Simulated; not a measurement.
# ZnSe: the dielectric function

Stilleite (ZnSe), cubic, space group F4̄3m (No. 216); a = 5.668 Å. The response was computed with r²SCAN, for independent particles, on a mesh of 8 × 8 × 8 k-points, with Gaussian lines of 0.17 eV full width.

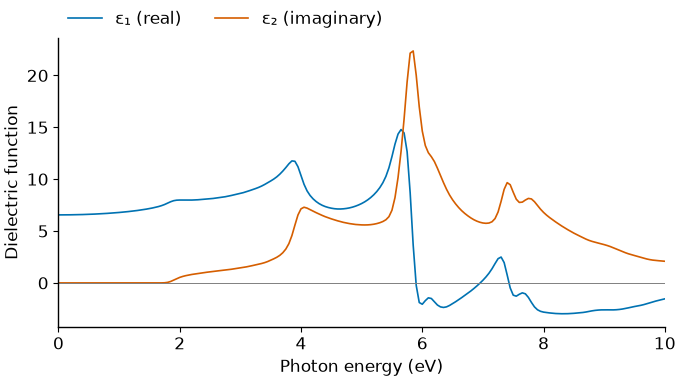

The curve of ε₁ starts from ε∞ = 6.56, which gives a refractive index of 2.56 for light well below the gap. ε₂ is largest at 5.8 eV, where it reaches 22.4, with further clear peaks at 4.1 and 7.4 eV. ε₁ first turns negative at 5.9 eV. The smallest vertical gap on the mesh is 1.86 eV.

Small bumps, above all near the onset, can be left over from the k-mesh. Excitons are missing, so measured absorption is stronger near its onset. Local fields are left out too. The gap of r²SCAN is as a rule too small: direct transitions that show just above it here may need more energy in the real crystal.

The run (SCF and optical response, r2SCAN, ZnSe, 2 atoms, k-mesh 7×7×7, cutoff 500 eV, dense mesh 8×8×8) took 12 s on 4 threads of Arm Neoverse V1, shared host.
